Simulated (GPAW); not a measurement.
# Energy loss in HgTe at growing momentum

Coloradoite (HgTe), space group F4̄3m (No. 216), with a = 6.429 Å. GPAW computed the loss function with PBE in the random-phase approximation, with local fields, on 9 × 9 × 9 k-points and with Lorentzian lines of 0.30 eV full width. Each curve belongs to one momentum that the fast electron hands over, and is widened by a Gaussian of 0.8 eV, much as a spectrometer would do.

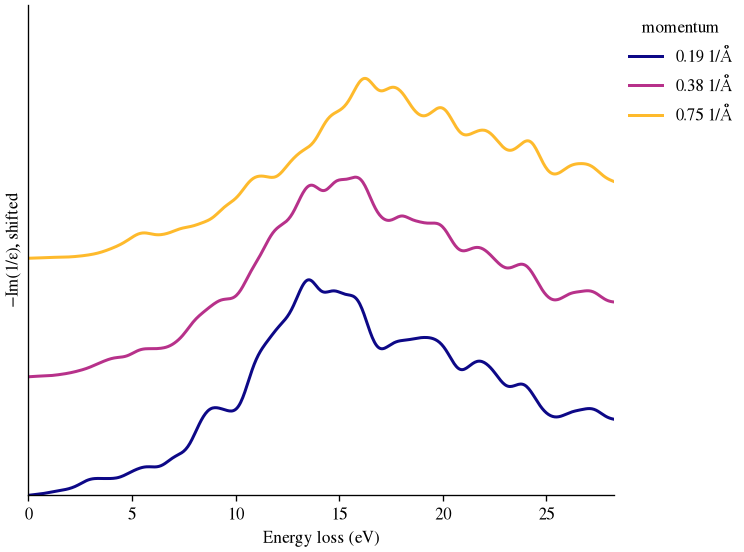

```
momentum (1/Å)  highest point (eV)  its height
          0.19                13.6        1.32
          0.38                15.8        1.22
          0.75                16.2        1.10
```

The highest point moves up with momentum, from 13.6 to 16.2 eV. Such a step can come from weight that passes from one maximum to another, rather than from one excitation that shifts. The momentum points along a body diagonal of the cube.

Small ripples in the curves can come from the mesh.

Wall times in the study that this comes from, which may hold more runs than are used here (GPAW, PBE, HgTe, 2 atoms, cutoff 500 eV), all on 1 thread of Arm Neoverse V1, shared host:

| run | k-mesh | local-field cutoff | wall time |
| --- | --- | --- | --- |
| SCF | 6×6×6 | – | 10 s |
| states at fixed density | 9×9×9 | – | 74 s |
| loss spectrum | 9×9×9 | 60 eV | 68 s |

Each time is that of one step. Some steps read the files of earlier runs, which need not all be listed here.
